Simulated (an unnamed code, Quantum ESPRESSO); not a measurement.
# Bilayer T-MoS2: surface electronic structure, part 6 of 6

Aim: the bands that angle-resolved photoemission would see on bilayer T-MoS2, and the vacuum level.

The unnamed code and Quantum ESPRESSO 7.5; DFT, LDA, plane-wave PAW, default files, scalar-relativistic (the session's first sound run).

So far, work function, upper face (eV): 5.33 in steps 3, 4 and 6.

**8. Quantum ESPRESSO: bands**

Level of this step: DFT, LDA, plane waves, ultrasoft GBRV pseudopotentials, scalar-relativistic (Quantum ESPRESSO).

The bands are solved at chosen points on the fixed potential, and their plane-wave coefficients give each state's share by layer.

bands.in reads:

```
&control
  calculation = 'bands'
  prefix = 'pes'
  outdir = './tmp'
  pseudo_dir = './pp'
  verbosity = 'high'
/
&system
  ibrav = 0
  nat = 6
  ntyp = 2
  ecutwfc = 40.0
  ecutrho = 200.0
  occupations = 'smearing'
  nbnd = 34
  smearing = 'fd'
  degauss = 0.00147
/
&electrons
  conv_thr = 6e-09
  mixing_beta = 0.3
  electron_maxstep = 120
  mixing_mode = 'local-TF'
  diago_full_acc = .true.
/
ATOMIC_SPECIES
S 32.0600 s_lda_v1.4.uspp.F.UPF
Mo 95.9500 mo_lda_v1.uspp.F.UPF
CELL_PARAMETERS angstrom
 3.051111944 -0.000000000 -0.000000000
 -1.525555972 2.642340454 0.000000000
 -0.000000000 0.000000000 24.172495000
ATOMIC_POSITIONS crystal
S -0.000000000 -0.000000000 0.683963610
Mo 0.333333333 0.666666667 0.617571702
S 0.666666667 0.333333333 0.550661656
S 0.333333333 0.666666667 0.449338344
Mo 0.666666667 0.333333333 0.382428298
S 0.000000000 0.000000000 0.316036390
K_POINTS crystal
48
 0.33333333 0.33333333 0.00000000 1
 0.31666667 0.31666667 0.00000000 1
 0.30000000 0.30000000 0.00000000 1
 0.28333333 0.28333333 0.00000000 1
 0.26666667 0.26666667 0.00000000 1
 0.25000000 0.25000000 0.00000000 1
 ! [... 40 more points ...]
 0.36666667 0.26666667 0.00000000 1
 0.35000000 0.30000000 0.00000000 1
```

Launch:

```bash
$ OMP_NUM_THREADS=1 mpirun -n 8 pw.x -nk 8 -in bands.in > bands.out
```

Numbers of over 12 decimals in the logs are rounded to 6 here.

The log of the run:

```text
[banner, memory and clock lines left out]
Program PWSCF v.7.5 starts

          URL

     Atomic positions and unit cell read from directory:
     ./tmp/pes.save/

     Message from routine setup:
     using ibrav=0 with symmetry is DISCOURAGED, use correct ibrav instead

     G-vector sticks info

     bravais-lattice index     =            0
     lattice parameter (alat)  =       5.7658  a.u.
     unit-cell volume          =    1315.1188 (a.u.)^3
     number of atoms/cell      =            6
     number of atomic types    =            2
     number of electrons       =        52.00
     number of Kohn-Sham states=           34
     kinetic-energy cutoff     =      40.0000  Ry
     charge density cutoff     =     200.0000  Ry
     Exchange-correlation= SLA  PZ   NOGX NOGC
                           (   1   1   0   0   0   0   0)

     celldm(1)=   5.765766  celldm(2)=   0.000000  celldm(3)=   0.000000
     celldm(4)=   0.000000  celldm(5)=   0.000000  celldm(6)=   0.000000

     crystal axes: (cart. coord. in units of alat)
               a(1) = (   1.000000  -0.000000  -0.000000 )
               a(2) = (  -0.500000   0.866025   0.000000 )
               a(3) = (  -0.000000   0.000000   7.922520 )

     reciprocal axes: (cart. coord. in units 2 pi/alat)
               b(1) = (  1.000000  0.577350  0.000000 )
               b(2) = (  0.000000  1.154701  0.000000 )
               b(3) = (  0.000000  0.000000  0.126222 )

     PseudoPot. # 1 for S  read from file:
     ./pp/s_lda_v1.4.uspp.F.UPF
     Pseudo is Ultrasoft + core correction, Zval =  6.0
     Generated by new atomic code, or converted to UPF format
     Using radial grid of  907 points,  6 beta functions with:
                l(1) =   0
                l(2) =   0
                l(3) =   1
                l(4) =   1
                l(5) =   2
                l(6) =   2
     Q(r) pseudized with  8 coefficients,  rinner =    1.300   1.300   1.300
                                                       1.300   1.300

     PseudoPot. # 2 for Mo read from file:
     ./pp/mo_lda_v1.uspp.F.UPF
     Pseudo is Ultrasoft + core correction, Zval = 14.0
     Generated by new atomic code, or converted to UPF format
     Using radial grid of  889 points,  6 beta functions with:
                l(1) =   0
                l(2) =   0
                l(3) =   1
                l(4) =   1
                l(5) =   2
                l(6) =   2
     Q(r) pseudized with  6 coefficients,  rinner =    1.000   1.000   1.000
                                                       1.000   1.000

     atomic species   valence    mass     pseudopotential
     S                 6.00    32.06000     S ( 1.00)
     Mo               14.00    95.95000     Mo( 1.00)

     12 Sym. Ops., with inversion, found

                                    s                        frac. trans.

      isym =  1     identity

 cryst.   s( 1) = (     1          0          0      )
                  (     0          1          0      )
                  (     0          0          1      )

 cart.    s( 1) = (  1.0000000  0.0000000  0.0000000 )
                  (  0.0000000  1.0000000  0.0000000 )
                  (  0.0000000  0.0000000  1.0000000 )

      isym =  2     180 deg rotation - cart. axis [1,0,0]

 cryst.   s( 2) = (     1          0          0      )
                  (    -1         -1          0      )
                  (     0          0         -1      )

 cart.    s( 2) = (  1.0000000  0.0000000  0.0000000 )
                  (  0.0000000 -1.0000000  0.0000000 )
                  (  0.0000000  0.0000000 -1.0000000 )

      isym =  3     120 deg rotation - cryst. axis [0,0,1]

 cryst.   s( 3) = (     0          1          0      )
                  (    -1         -1          0      )
                  (     0          0          1      )

 cart.    s( 3) = ( -0.5000000 -0.8660254  0.0000000 )
                  (  0.8660254 -0.5000000  0.0000000 )
                  (  0.0000000  0.0000000  1.0000000 )

      isym =  4     120 deg rotation - cryst. axis [0,0,-1]

 cryst.   s( 4) = (    -1         -1          0      )
                  (     1          0          0      )
                  (     0          0          1      )

 cart.    s( 4) = ( -0.5000000  0.8660254  0.0000000 )
                  ( -0.8660254 -0.5000000  0.0000000 )
                  (  0.0000000  0.0000000  1.0000000 )

      isym =  5     180 deg rotation - cryst. axis [0,1,0]

 cryst.   s( 5) = (    -1         -1          0      )
[...]
cart.    s( 5) = ( -0.5000000 -0.8660254  0.0000000 )
[...]
isym =  6     180 deg rotation - cryst. axis [1,1,0]

 cryst.   s( 6) = (     0          1          0      )
[...]
cart.    s( 6) = ( -0.5000000  0.8660254  0.0000000 )
[...]
isym =  7     inversion

 cryst.   s( 7) = (    -1          0          0      )
[...]
cart.    s( 7) = ( -1.0000000  0.0000000  0.0000000 )
[...]
isym =  8     inv. 180 deg rotation - cart. axis [1,0,0]

 cryst.   s( 8) = (    -1          0          0      )
[...]
cart.    s( 8) = ( -1.0000000  0.0000000  0.0000000 )
[...]
isym =  9     inv. 120 deg rotation - cryst. axis [0,0,1]

 cryst.   s( 9) = (     0         -1          0      )
[...]
cart.    s( 9) = (  0.5000000  0.8660254  0.0000000 )
[...]
isym = 10     inv. 120 deg rotation - cryst. axis [0,0,-1]

 cryst.   s(10) = (     1          1          0      )
[...]
cart.    s(10) = (  0.5000000 -0.8660254  0.0000000 )
[...]
isym = 11     inv. 180 deg rotation - cryst. axis [0,1,0]

 cryst.   s(11) = (     1          1          0      )
                  (     0         -1          0      )
                  (     0          0          1      )

 cart.    s(11) = (  0.5000000  0.8660254  0.0000000 )
                  (  0.8660254 -0.5000000  0.0000000 )
                  (  0.0000000  0.0000000  1.0000000 )

      isym = 12     inv. 180 deg rotation - cryst. axis [1,1,0]

 cryst.   s(12) = (     0         -1          0      )
                  (    -1          0          0      )
                  (     0          0          1      )

 cart.    s(12) = (  0.5000000 -0.8660254  0.0000000 )
                  ( -0.8660254 -0.5000000  0.0000000 )
                  (  0.0000000  0.0000000  1.0000000 )

   Cartesian axes

     site n.     atom                  positions (alat units)
         1        S      tau(   1) = (   0.0000000   0.0000000   5.4187153  )
[...]
6        S      tau(   6) = (  0.0000000  0.0000000  0.3160364  )

     number of k points=    48  Fermi-Dirac smearing, width (Ry)=  0.0015
                       cart. coord. in units 2pi/alat
        k(    1) = (   0.3333333   0.5773503   0.0000000), wk =   0.0416667
        k(    2) = (   0.3166667   0.5484828   0.0000000), wk =   0.0416667
        k(    3) = (   0.3000000   0.5196152   0.0000000), wk =   0.0416667
        k(    4) = (   0.2833333   0.4907477   0.0000000), wk =   0.0416667
        k(    5) = (   0.2666667   0.4618802   0.0000000), wk =   0.0416667
        k(    6) = (   0.2500000   0.4330127   0.0000000), wk =   0.0416667
        k(    7) = (   0.2333333   0.4041452   0.0000000), wk =   0.0416667
        k(    8) = (   0.2166667   0.3752777   0.0000000), wk =   0.0416667
        k(    9) = (   0.2000000   0.3464102   0.0000000), wk =   0.0416667
        k(   10) = (   0.1833333   0.3175426   0.0000000), wk =   0.0416667
        k(   11) = (   0.1666667   0.2886751   0.0000000), wk =   0.0416667
        k(   12) = (   0.1500000   0.2598076   0.0000000), wk =   0.0416667
        k(   13) = (   0.1333333   0.2309401   0.0000000), wk =   0.0416667
        k(   14) = (   0.1166667   0.2020726   0.0000000), wk =   0.0416667
        k(   15) = (   0.1000000   0.1732051   0.0000000), wk =   0.0416667
        k(   16) = (   0.0833333   0.1443376   0.0000000), wk =   0.0416667
[...]
cryst. coord.
[...]
k(   41) = (   0.4666667   0.0666667   0.0000000), wk =   0.0416667
        k(   42) = (   0.4500000   0.1000000   0.0000000), wk =   0.0416667
        k(   43) = (   0.4333333   0.1333333   0.0000000), wk =   0.0416667
        k(   44) = (   0.4166667   0.1666667   0.0000000), wk =   0.0416667
        k(   45) = (   0.4000000   0.2000000   0.0000000), wk =   0.0416667
        k(   46) = (   0.3833333   0.2333333   0.0000000), wk =   0.0416667
        k(   47) = (   0.3666667   0.2666667   0.0000000), wk =   0.0416667
        k(   48) = (   0.3500000   0.3000000   0.0000000), wk =   0.0416667

     Dense  grid:    62587 G-vectors     FFT dimensions: (  25,  25, 216)

     Smooth grid:    44985 G-vectors     FFT dimensions: (  24,  24, 192)

     The potential is recalculated from file :
     ./tmp/pes.save/charge-density

     negative rho (up, down):  2.794E-03 0.000E+00
     Starting wfcs are   42 randomized atomic wfcs

     Band Structure Calculation
     Davidson diagonalization with overlap

     Computing kpt #:     1  of     6 on this pool

     Computing kpt #:     2  of     6 on this pool

     Computing kpt #:     3  of     6 on this pool

     Computing kpt #:     4  of     6 on this pool

     Computing kpt #:     5  of     6 on this pool

     Computing kpt #:     6  of     6 on this pool

     ethr =  1.15E-11,  avg # of iterations = 46.6

     End of band structure calculation

          k = 0.3333 0.5774 0.0000 (  5568 PWs)   bands (ev):

   -57.7926 -57.7926 -32.1980 -32.1980 -32.1972 -32.1972 -31.9570 -31.9570
    -9.1641  -9.1641  -9.0684  -9.0681  -2.7434  -2.4659  -2.4659  -2.3175
    -2.3175  -2.1200  -1.0474  -1.0474  -0.3274  -0.3272   0.2487   0.2487
     3.5122   4.0328   4.0328   4.3934   4.9729   4.9729   6.7511   7.0355
     7.0355   7.6322

          k = 0.3167 0.5485 0.0000 (  5584 PWs)   bands (ev):

   -57.7929 -57.7929 -32.2244 -32.2244 -32.1678 -32.1678 -31.9576 -31.9576
    -9.2364  -9.1664  -9.0606  -9.0424  -2.8428  -2.5337  -2.5119  -2.3371
    -2.1109  -2.0121  -1.1868  -0.9009  -0.3677  -0.3112   0.2061   0.3357
     3.4663   3.9962   4.0170   4.3694   5.0450   5.0550   6.5787   7.0397
     7.1205   7.7133

          k = 0.3000 0.5196 0.0000 (  5602 PWs)   bands (ev):

   -57.7938 -57.7938 -32.2451 -32.2451 -32.1372 -32.1372 -31.9592 -31.9592
    -9.3373  -9.2127  -9.0750  -9.0148  -2.9761  -2.7083  -2.4661  -2.2731
    -1.8992  -1.7901  -1.2829  -0.7547  -0.4398  -0.2975   0.2174   0.4304
     3.3871   3.9282   3.9578   4.2668   5.2039   5.2746   6.3348   6.9020
     7.2997   7.9106

          k = 0.2833 0.4907 0.0000 (  5604 PWs)   bands (ev):

   -57.7954 -57.7954 -32.2588 -32.2588 -32.1065 -32.1065 -31.9620 -31.9620
    -9.4542  -9.2730  -9.1280  -9.0221  -3.0423  -2.8102  -2.4212  -2.2186
    -1.7627  -1.5312  -1.2368  -0.7055  -0.3988  -0.3213   0.2270   0.5446
     3.3168   3.8528   3.8763   4.1323   5.3603   5.5189   6.1485   6.7141
     7.4591   8.1282

          k = 0.2667 0.4619 0.0000 (  5622 PWs)   bands (ev):

[...]
7.5752   8.3123

          k = 0.2500 0.4330 0.0000 (  5622 PWs)   bands (ev):

[...]
7.6353   8.4275

          k = 0.2333 0.4041 0.0000 (  5626 PWs)   bands (ev):

[...]
7.6349   8.4494

          k = 0.2167 0.3753 0.0000 (  5618 PWs)   bands (ev):

[...]
7.5767   8.3724

          k = 0.2000 0.3464 0.0000 (  5610 PWs)   bands (ev):

[...]
7.4690   8.2113

          k = 0.1833 0.3175 0.0000 (  5604 PWs)   bands (ev):

[...]
7.3224   7.9893

          k = 0.1667 0.2887 0.0000 (  5598 PWs)   bands (ev):

[...]
7.1491   7.7281

          k = 0.1500 0.2598 0.0000 (  5612 PWs)   bands (ev):

[...]
6.9632   7.4468

          k = 0.1333 0.2309 0.0000 (  5604 PWs)   bands (ev):

[...]
6.7828   7.1656

          k = 0.1167 0.2021 0.0000 (  5602 PWs)   bands (ev):

[...]
6.6847   6.9165

          k = 0.1000 0.1732 0.0000 (  5594 PWs)   bands (ev):

[...]
k = 0.0833 0.1443 0.0000 (  5593 PWs)   bands (ev):

[...]
k = 0.4667 0.3464 0.0000 (  5624 PWs)   bands (ev):

[...]
7.9583   8.3366

          k = 0.4500 0.3753 0.0000 (  5620 PWs)   bands (ev):

[...]
7.9701   8.3849

          k = 0.4333 0.4041 0.0000 (  5630 PWs)   bands (ev):

[...]
7.9573   8.3662

          k = 0.4167 0.4330 0.0000 (  5608 PWs)   bands (ev):

[...]
7.9286   8.2679

          k = 0.4000 0.4619 0.0000 (  5598 PWs)   bands (ev):

[...]
7.8872   8.0921

          k = 0.3833 0.4907 0.0000 (  5600 PWs)   bands (ev):

[...]
7.8324   7.8517

          k = 0.3667 0.5196 0.0000 (  5596 PWs)   bands (ev):

   -57.7936 -57.7936 -32.2534 -32.2534 -32.1315 -32.1315 -31.9587 -31.9587
    -9.3403  -9.2457  -9.0270  -8.9783  -3.0244  -2.8655  -2.4878  -2.2131
    -1.8711  -1.7591  -1.1653  -0.9250  -0.4290  -0.1751   0.0876   0.5465
     3.2510   3.6968   4.2558   4.5563   5.1066   5.1942   6.4338   6.7079
     7.5678   7.7619

          k = 0.3500 0.5485 0.0000 (  5592 PWs)   bands (ev):

   -57.7929 -57.7929 -32.2263 -32.2263 -32.1662 -32.1661 -31.9575 -31.9575
    -9.2374  -9.1757  -9.0509  -9.0356  -2.8362  -2.6572  -2.4472  -2.2335
    -2.2154  -1.9717  -1.1550  -0.9449  -0.3631  -0.2912   0.1625   0.3745
     3.4395   3.9227   4.0957   4.4349   5.0086   5.0525   6.6206   6.8850
     7.2684   7.6814

     XML data file, pseudopotentials, collected wavefunctions

```

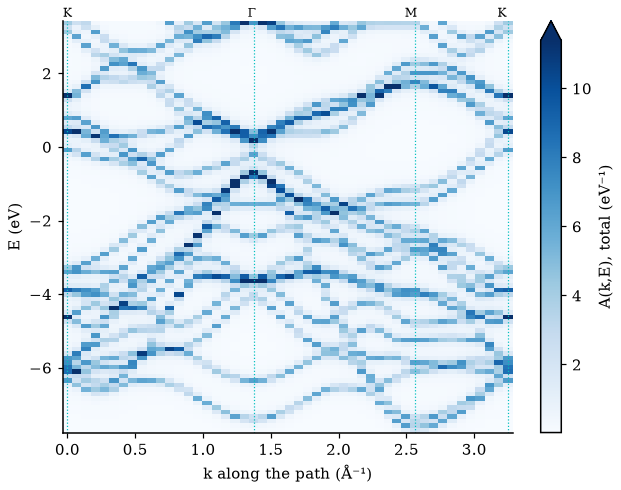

A(k,E), total over k along the path and E. Zero: Fermi level.

Peaks of A(k,E) at the labelled points: for each region the eleven nearest the zero at most, each over 6 % of that point's highest, and the highest may be left out; weight and spread sum the levels within three half widths or 0.3 eV, so near peaks share levels. Peaks of the spectral function, the first 40 of 87 rows:

```tsv
point	weight on	E (eV)	A (1/eV)	weight near the peak	rms spread of levels (eV)
K	total	-5.72	7.435	3	0.093
K	total	-4.64	12.87	2	0
K	total	-3.92	12.91	2	0
K	total	-3.34	12.74	2	0
K	total	-0.08	6.528	1	0
K	total	0.44	12.96	2	0
K	total	0.8	6.736	1	0
K	total	1.38	12.84	2	0
K	total	3.16	6.781	3	0.134
K	top	-5.72	1.324	0.924	0.072
K	top	-4.64	4.24	0.658	0
K	top	-3.92	6.353	0.991	0
K	top	-3.34	2.587	0.401	0
K	top	-0.08	2.068	0.314	0
K	top	0.44	5.433	0.841	0
K	top	0.8	2.413	0.355	0
K	top	1.38	5.445	0.849	0
K	top	3.16	2.525	1.081	0.135
K	middle	-5.92	3.605	1.919	0.152
K	middle	-5.72	4.788	1.153	0.096
K	middle	-4.64	4.387	0.683	0
K	middle	-3.34	7.572	1.198	0
K	middle	-0.08	2.392	0.371	0
K	middle	0.44	2.092	0.318	0
K	middle	0.8	1.91	0.29	0
K	middle	1.38	1.95	0.302	0
K	middle	3.16	1.73	0.839	0.131
Γ	total	-6.34	6.333	1	0
Γ	total	-4.08	6.634	1	0
Γ	total	-3.64	22.77	4	0.016
Γ	total	-2.44	6.239	1	0
Γ	total	-1.58	6.371	1	0
Γ	total	-0.74	23.91	4	0.013
Γ	total	-0.18	6.96	1	0
Γ	total	0.14	13.59	4	0.101
Γ	total	0.34	13.49	4	0.101
Γ	total	3.42	13.52	4	0.09
Γ	top	-6.34	2.696	0.426	0
Γ	top	-4.08	2.068	0.307	0
Γ	top	-3.64	8.965	1.578	0.016
```

Levels are drawn here with a half width of 0.05 eV, so heights of A(k,E) don't compare between steps with other widths.

**9. The programs side by side**

Same cell, functional and SCF mesh; potentials, basis and cutoffs are each program's own. Levels count from each run's own zero.

```tsv
quantity	unnamed code	QE
work function, upper face (eV)	5.33	5.33
level at K (eV)	-0.08	-0.08
level at K (eV)	0.44	0.44
level at K (eV)	0.80	0.80
level at K (eV)	1.38	1.38
level at Γ (eV)	-0.73	-0.73
level at Γ (eV)	-0.18	-0.18
level at Γ (eV)	0.15	0.14
level at Γ (eV)	0.35	0.35
level at M (eV)	-1.53	-1.53
level at M (eV)	-1.13	-1.14
level at M (eV)	1.72	1.72
level at M (eV)	1.72	1.72
```

**10. Summary of results**

* work function: 5.33 eV

**Reading.** The Fermi level of bilayer T-MoS2 lies 5.33 eV below the vacuum. At 21.2 eV the valence spectrum has its highest listed peaks within 10.8 eV at 1.1 eV (Mo 4d), 3.6 eV (Mo 4d) and 5.7 eV (Mo 4d). At 1486.7 eV the valence spectrum has its highest listed peaks within 13 eV at 1.1 eV (Mo 4d), 3.6 eV (Mo 4d) and 5.7 eV (Mo 4d), and the deeper S 3s line at 13.2 eV is higher still. The shell named is the one with most of the intensity, cross sections included, not always the one with most states there. In the main run, from 1486.7 eV towards hard X-rays the S 3s share grows by 35 points, as its cross section falls more slowly with photon energy than those of the shells it gains on. The plane-wave programs agree on the work function, upper face to 0.01 eV. Over the 12 levels in this table, those of QE differ from the unnamed code's by 0.002 eV on average and 0.004 eV at most, matching each to the nearest level within 0.3 eV. The run has no spin polarisation and ends without a clear gap; magnetic or distorted states weren't searched for. This polytype is metastable: the H form is the stable one, and the T form distorts to T′ in a doubled cell. Small or evenly spaced maxima in the DOS and spectra can be ripples of the k-mesh.

[Logs are printed without paths, hosts, clocks, repeated set-up lines and the standing remarks that a program may print on its own settings, such as how far it seeks lower states.]

[Hosts, paths, dates, database ids (printed as entryN), source tags and the programs' standing remarks are cut or masked in the printed files.]

[Maps of the electrostatic potential energy from the unnamed code leave out the sawtooth potential of an applied field or a dipole correction, so their vacuum need not be flat; work functions include it.]
